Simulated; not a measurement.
Single-point calculation, with input and output: Si6CO

The run: single-point calculation of Si6CO (slab, 8 atoms in the cell). Method and program: DFT PBE+D3(BJ), scalar-relativistic, plane waves, PAW, PAW set soft_1, no spin polarisation.

The structure derives from a Materials Project entry. Figures and captions count atoms from 1; the log counts them from 0 in places.

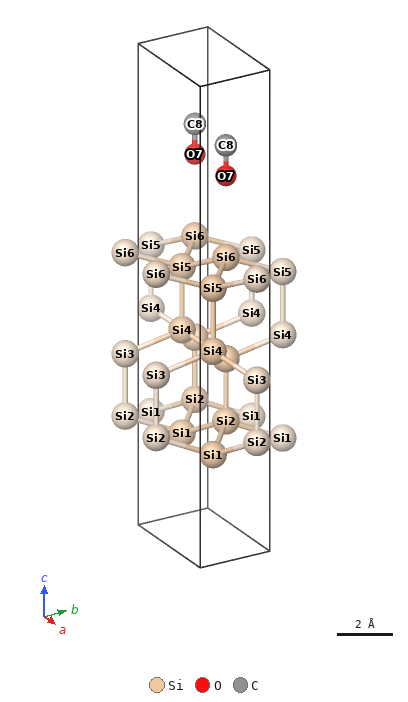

Fig. 1: The structure (ball-and-stick view of the 2 × 1 repeat of the cell, with the vacuum cut short, seen slightly off an axis; neighbours outside the cell are drawn fainter; atoms are numbered from 1 in the order of the input). An atom can appear more than once, as a periodic image.

The input
```yaml
crystal:
  lattice:
    - [3.8155170162, 0.0, 0.0]
    - [-1.9077585081, 3.3043346646, 0.0]
    - [0.0, 0.0, 25.8413830795]
  atoms:
    - { symbol: Si, position: [0.6666666667, 0.3333333333, 0.1547904765] }
    - { symbol: Si, position: [0.3333333333, 0.6666666667, 0.185619534] }
    - { symbol: Si, position: [0.3333333333, 0.6666666667, 0.2769382683] }
    - { symbol: Si, position: [0.6666666667, 0.3333333333, 0.3064323197] }
    - { symbol: Si, position: [0.6666666667, 0.3333333333, 0.3989616376] }
    - { symbol: Si, position: [0.3333333333, 0.6666666667, 0.425340356] }
    - { symbol: O, position: [0.3333333333, 0.6666666667, 0.5453029753] }
    - { symbol: C, position: [0.3333333333, 0.6666666667, 0.5898052373] }
basis:
  ecutwfc: 420
kpoints:
  mp_grid: { grid: [9, 9, 1] }
hamiltonian:
  xc: pbe
  pseudopotentials: { kind: paw, paw: { folder: soft_1 } }
  dispersion: d3bj
scf:
  occupations: { method: gaussian, width: 0.05 }
output:
  forces: true
  eigenvalues: true
efield:
  axis: 3
  dipole_correction: true
  ramp_width: 0.04
```

Run on 1 thread of Intel Xeon (Sapphire Rapids), 32 GiB of memory available, shared host.

Launched with:
```bash
dft run input.yaml --threads 1 --pin off --max-ram 3072MiB --backend cpu --events-out ev --progress --plain --runs-dir out
```

Log
```
Engine: dft, x86_64-unknown-linux-gnu
Pseudopotentials: kind: paw
Pseudopotential: Si, paw, valence charge 4, recommended cutoff 420 eV (normal), [file]
Pseudopotential: O, paw, valence charge 6, recommended cutoff 420 eV (normal), [file]
Pseudopotential: C, paw, valence charge 4, recommended cutoff 420 eV (normal), [file]
Functional definition: PBE
  parameter kappa = 0.804
  parameter beta = 0.06672455060314922
  exchange = pbe_x(kappa = kappa, mu = beta*pi^2/3)
  correlation = pbe_c(beta = beta)
Crystal: 8 atoms, lattice volume = 325.802 Å³
Basis set: ecut = 420 eV, 6375 PW (Γ), exchange–correlation on 54×54×360 points (8 copies of the dense FFT grid, shifted against one another)
Bands: 25, of which v1, the nominal top of the filled ones, is band 17 counted from 1 (16 counted from 0)
Symmetry: 6 space group operations
Space group: P3m1 (ITA 156), of the structure as read, at distance tolerance 6.9e-5 Å
k-points: 12 of 81 (time reversal used)
Non-local potential: Si, projectors of the file, l = 0: 2, l = 1: 2, l = 2: 1
Non-local potential: O, projectors of the file, l = 0: 2, l = 1: 2, l = 2: 1
Non-local potential: C, projectors of the file, l = 0: 2, l = 1: 2, l = 2: 1
PAW form: soft (Blöchl's): semilocal exchange-correlation on the pseudo side does not see the compensation charge
PAW one-centre angular grid: Si, 110 points (default); XC on 64 Gauss nodes
PAW one-centre angular grid: O, 110 points (default); XC on 64 Gauss nodes
PAW one-centre angular grid: C, 110 points (default); XC on 64 Gauss nodes
Initial wavefunctions: pseudopotential atomic-orbital guess
Functional: x = pbe(κ = 0.804, μ = 0.2195149727645171), c = pbe(β = 0.06672455060314922)
SCF iter   1: F=—  HF=-4632.239966 eV  |F-HF|=—  |Δ(HF+E_count)|=         —  Δρ=4.27e-2  dr2=6.68e0  ethr=3.10e-3  p=-0.000 e·Å  D=-7.24e-8 V/Å  ΔV_dip=0.00 eV  dr2_dipole=6.72e-1  V_vac-E_F(+/−)=6.25/6.25 eV  ⟨swp⟩=10.2  Hψ=2196  notcnv=0  defer=3
efield: sawtooth ramp at fractional position 0.8523 (placed from the atoms, in the widest stretch of the axis that holds none; the zero of the levels goes with the place), width 0.0400; the density the first Hamiltonian is built on has a dipole p = -0.000 e·Å; the dipole correction subtracts the counter field D = -7.24e-8 V/Å, which shifts the + side's vacuum level by +0.00 eV against the − side's; the planar-averaged density in the ramp window peaks in size at 4.7e-7 e/Å³
preconditioner: auto → LDOS  [insulator: Δε(μ)=0.086 eV  Ē_g=8.233 eV  σ=0.050 eV  W_gap=0.77  n_scr=14 (ndim 8)  ℏωp=11.6 eV  f_vac=0.423  D(μ)=0.76/eV (n_scr^D=4)  ε∞_Penn≈3.0  β→1.0]
SCF iter   2: F=—  HF=-4633.543064 eV  |F-HF|=—  |Δ(HF+E_count)|=    1.30e0  Δρ=5.77e-2  dr2=3.41e1  ethr=3.10e-3  p=0.279 e·Å  D=1.55e-1 V/Å  ΔV_dip=-4.00 eV  dr2_dipole=2.33e1  V_vac-E_F(+/−)=1.26/5.26 eV  ⟨swp⟩=5.1  Hψ=1005  notcnv=0  defer=31  recentre
SCF iter   3: F=—  HF=-4630.940609 eV  |F-HF|=—  |Δ(HF+E_count)|=    2.60e0  Δρ=1.49e-2  dr2=1.23e0  ethr=3.10e-3  p=0.052 e·Å  D=2.87e-2 V/Å  ΔV_dip=-0.74 eV  dr2_dipole=8.70e-2  V_vac-E_F(+/−)=4.96/5.70 eV  ⟨swp⟩=3.9  Hψ=967  notcnv=0  defer=26
SCF iter   4: F=—  HF=-4630.934789 eV  |F-HF|=—  |Δ(HF+E_count)|=   5.82e-3  Δρ=1.76e-2  dr2=1.42e0  ethr=3.10e-3  p=-0.017 e·Å  D=-9.53e-3 V/Å  ΔV_dip=0.25 eV  dr2_dipole=2.81e-2  V_vac-E_F(+/−)=5.30/5.05 eV  ⟨swp⟩=2.8  Hψ=713  notcnv=0  defer=22
SCF iter   5: F=—  HF=-4630.712605 eV  |F-HF|=—  |Δ(HF+E_count)|=   2.22e-1  Δρ=1.84e-3  dr2=3.78e-2  ethr=3.10e-3  p=0.034 e·Å  D=1.90e-2 V/Å  ΔV_dip=-0.49 eV  dr2_dipole=2.10e-3  V_vac-E_F(+/−)=4.51/5.00 eV  ⟨swp⟩=2.0  Hψ=630  notcnv=0  defer=22
SCF iter   6: F=—  HF=-4630.713392 eV  |F-HF|=—  |Δ(HF+E_count)|=   7.86e-4  Δρ=4.32e-4  dr2=5.86e-3  ethr=1.11e-4  p=0.015 e·Å  D=8.51e-3 V/Å  ΔV_dip=-0.22 eV  dr2_dipole=1.33e-3  V_vac-E_F(+/−)=4.65/4.87 eV  ⟨swp⟩=2.1  Hψ=534  notcnv=0  defer=22
SCF iter   7: F=—  HF=-4630.712677 eV  |F-HF|=—  |Δ(HF+E_count)|=   7.15e-4  Δρ=2.39e-4  dr2=1.67e-3  ethr=1.72e-5  p=0.018 e·Å  D=1.00e-2 V/Å  ΔV_dip=-0.26 eV  dr2_dipole=5.67e-4  V_vac-E_F(+/−)=4.55/4.81 eV  ⟨swp⟩=1.8  Hψ=336  notcnv=0  defer=22
SCF iter   8: F=—  HF=-4630.712096 eV  |F-HF|=—  |Δ(HF+E_count)|=   5.81e-4  Δρ=1.79e-4  dr2=4.48e-4  ethr=4.91e-6  p=0.029 e·Å  D=1.62e-2 V/Å  ΔV_dip=-0.42 eV  dr2_dipole=1.45e-4  V_vac-E_F(+/−)=4.36/4.77 eV  ⟨swp⟩=2.1  Hψ=480  notcnv=0  defer=22
SCF iter   9: F=—  HF=-4630.712092 eV  |F-HF|=—  |Δ(HF+E_count)|=   3.38e-6  Δρ=4.00e-5  dr2=1.03e-4  ethr=1.32e-6  p=0.031 e·Å  D=1.71e-2 V/Å  ΔV_dip=-0.44 eV  dr2_dipole=8.38e-5  V_vac-E_F(+/−)=4.33/4.77 eV  ⟨swp⟩=1.2  Hψ=390  notcnv=0  defer=22
SCF iter  10: F=—  HF=-4630.712079 eV  |F-HF|=—  |Δ(HF+E_count)|=   1.31e-5  Δρ=5.21e-5  dr2=1.84e-5  ethr=3.04e-7  p=0.029 e·Å  D=1.62e-2 V/Å  ΔV_dip=-0.42 eV  dr2_dipole=6.13e-6  V_vac-E_F(+/−)=4.36/4.77 eV  ⟨swp⟩=2.0  Hψ=433  notcnv=0  defer=22
SCF iter  11: F=—  HF=-4630.712060 eV  |F-HF|=—  |Δ(HF+E_count)|=   1.87e-5  Δρ=1.34e-5  dr2=1.12e-6  ethr=5.40e-8  p=0.029 e·Å  D=1.62e-2 V/Å  ΔV_dip=-0.42 eV  dr2_dipole=2.42e-7  V_vac-E_F(+/−)=4.36/4.77 eV  ⟨swp⟩=1.4  Hψ=318  notcnv=0  defer=22
SCF iter  12: F=-4630.712061 eV  HF=-4630.712061 eV  |F-HF|=3.02e-8  |Δ(HF+E_count)|=   2.97e-7  Δρ=2.87e-6  dr2=6.30e-8  ethr=2.94e-10  p=0.029 e·Å  D=1.62e-2 V/Å  ΔV_dip=-0.42 eV  dr2_dipole=1.87e-8  V_vac-E_F(+/−)=4.35/4.77 eV  ⟨swp⟩=15.8  Hψ=2252  notcnv=0
SCF 1 converged in 12 iterations: F = -4630.712061 eV  dr2 = 6.30e-8
  greatest PAW one-centre occupation: 0.893 electrons in one spin orbital (limit 2), on the O atom at site 6 (counted from 0), in its partial waves of l = 0
```

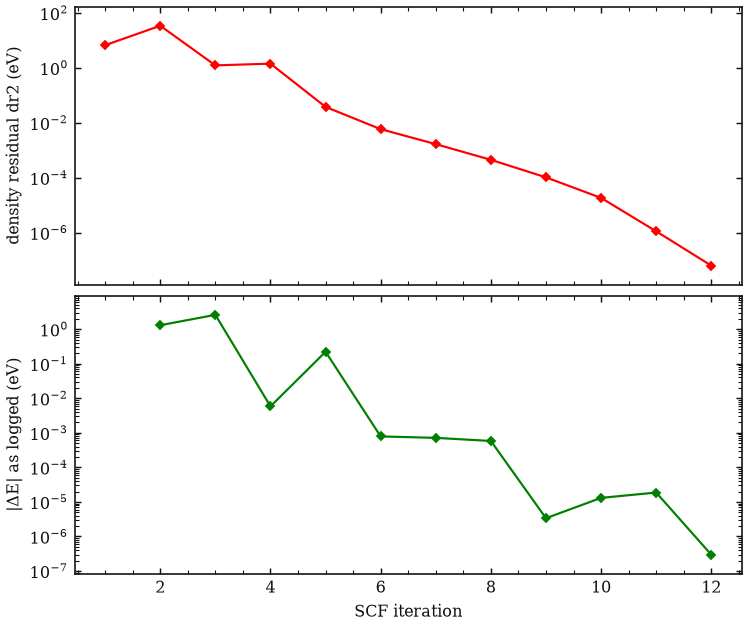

Fig. 2: Convergence of the self-consistent field: density residual dr2 and size of the energy change against the SCF iteration. The residual comes down, with one marked jump up, by a factor of about 5, at step 2.

```
SCF converged after 12 iterations
Free energy (F): -4630.712061 eV
Harris-Foulkes:  -4630.712061 eV  (|F-HF|=3.02e-8)
Internal energy: -4630.709252 eV  (E = F + TS)
E sigma→0 (E₀):  -4630.710657 eV
Entropy (-TS):   -0.002808 eV (-0.351 meV/atom)
Fermi energy:    0.185792 eV
Dipole field:    D = 0.016302 V/Å  (p = 0.029352 e·Å, saw-weighted, corrected)
Work function:   Φ+ = 4.3530 eV   Φ− = 4.7743 eV
Levels:          The Fermi level and band energies are counted from a zero that moves with the ramp; work functions are not
--- Per-component energies (eV) ---
  E_band       = -226.554998
  E_kinetic    = 484.647540
  E_local      = -9060.115580  (includes V_loc(G=0)·N_el)
  E_nonlocal   = 216.438854
  E_hartree    = 4308.959075
  E_xc         = -450.685322
  E_vxc        = -426.294657  (∫ρ·V_xc dr)
  E_paw        = -3330.747275  (= ΣΔE_a)
  E_vpaw       = -59.163162  (= ΣTr[D̂ρ^β])
  E_aug_tail   = 0.001009  (compensation charges beyond the density's cutoff)
  E_efield     = 0.000239  (sawtooth field / dipole correction)
  E_vefield    = 0.015121  (∫n·V_field dr)
  E_ewald      = 3202.597958
  E_disp       = -1.805751  (pairwise vdW)
  E_smearing   = -0.002808  (= −TS)
  E_closure    = 0.000000  (closes the sum)
  Σ components = -4630.712061   (vs F -4630.712061, Δ=0.00e0)
--- Forces (eV/Å), atoms counted from 1 ---
  atom   1  Si     0.00000000     0.00000000     0.48867080
  atom   2  Si    -0.00000000    -0.00000000    -0.59676992
  atom   3  Si    -0.00000000    -0.00000000     0.13090216
  atom   4  Si     0.00000000     0.00000000    -0.01241770
  atom   5  Si     0.00000000     0.00000000    -0.00510053
  atom   6  Si     0.00000000    -0.00000000    -0.21395624
  atom   7  O      0.00000000     0.00000000     1.68343777
  atom   8  C     -0.00000000     0.00000000    -1.47484025
  max |Σ_I F_I| component: 7.39e-5 eV/Å
--- Band table (eV; the first three rows and the last of 12) ---
  k-point 0: bands = ["-25.1952", "-11.7076", "-10.9220", "-10.3871", "-9.9234", "-7.5907", "-7.5907", "-5.8367", "-5.5487", "-3.5099", "-1.0874", "-1.0874", "-0.5350", "-0.5017", "-0.5017", "0.1543", "0.1543", "1.0143", "1.6411", "2.3168", "2.3168", "2.7103", "2.7103", "2.7974", "3.4751"]
  k-point 1: bands = ["-25.1915", "-11.5628", "-10.7844", "-10.3627", "-9.7805", "-7.6564", "-7.6028", "-5.7642", "-5.4838", "-3.4852", "-2.1447", "-1.4886", "-1.3653", "-0.9642", "-0.7701", "-0.2694", "-0.1074", "1.0095", "2.0709", "2.1463", "2.2888", "2.9146", "3.1041", "3.1887", "3.7398"]
  k-point 2: bands = ["-25.1821", "-11.1365", "-10.4531", "-10.2273", "-9.3505", "-7.8084", "-7.6333", "-5.7064", "-5.3395", "-3.9804", "-3.5262", "-2.7658", "-2.3450", "-1.8934", "-1.2857", "-0.6138", "0.0025", "0.4914", "1.6860", "1.7848", "2.2151", "2.3309", "3.1983", "4.0998", "4.1384"]
  k-point 11: bands = ["-25.1596", "-10.2965", "-8.6733", "-8.5257", "-7.9211", "-7.9209", "-7.5564", "-7.2238", "-6.6240", "-6.4615", "-4.9728", "-4.7140", "-4.0338", "-3.2735", "-2.4939", "-2.4268", "0.0193", "0.0862", "1.3761", "1.3896", "2.0847", "3.5022", "3.7310", "3.9789", "5.7649"]
```

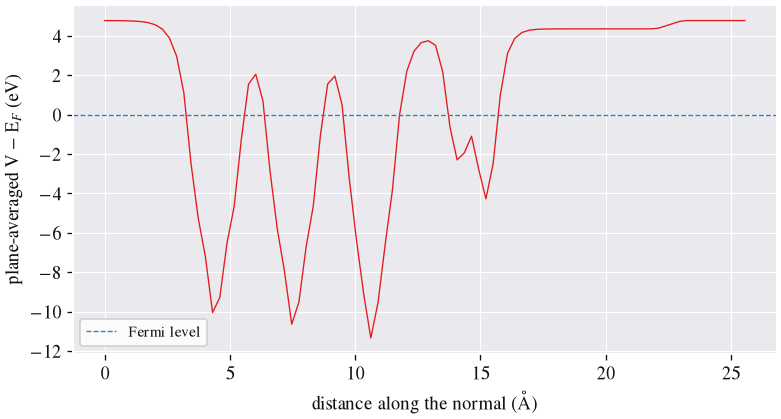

Fig. 3: Plane average of the electrostatic potential energy of an electron across the cell, from the Fermi level. The vacuum level lies 4.35 eV above the Fermi level on the upper side and 4.77 eV on the lower.

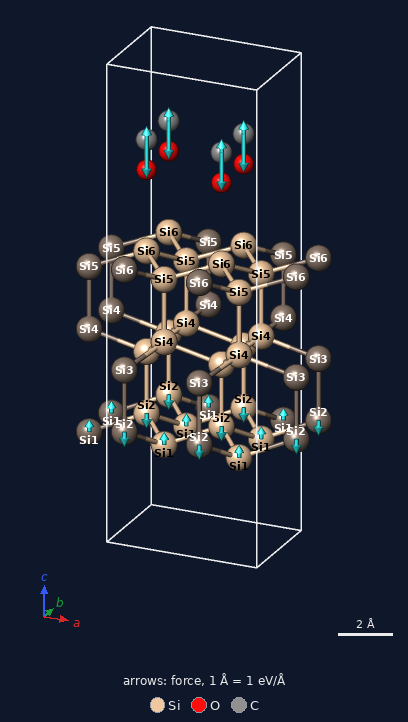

Fig. 4: Forces on the atoms as teal arrows (ball-and-stick view of the 2 × 2 repeat of the cell, with the vacuum cut short, seen slightly off an axis; neighbours outside the cell are drawn fainter; atoms are numbered from 1 in the order of the input); the smallest are left out. The largest act on O7 (1.68 eV/Å); C8 (1.47 eV/Å); Si2 (0.60 eV/Å). The geometry is not a stationary point of this energy.

Summary

| quantity | value |
| --- | --- |
| outcome | converged |
| electrons treated | 34 |
| free energy | −4630.7121 eV |
| work function, top face | 4.35 eV |
| work function, bottom face | 4.77 eV |
| Fermi energy | 0.186 eV |
| gap on the k-point mesh | none (metallic) |
| work function (upper face) | 4.35 eV |
| largest force (length of the vector) | 1.683 eV/Å |
| wall time | 8.6 s |
| peak memory | 0.48 GiB |
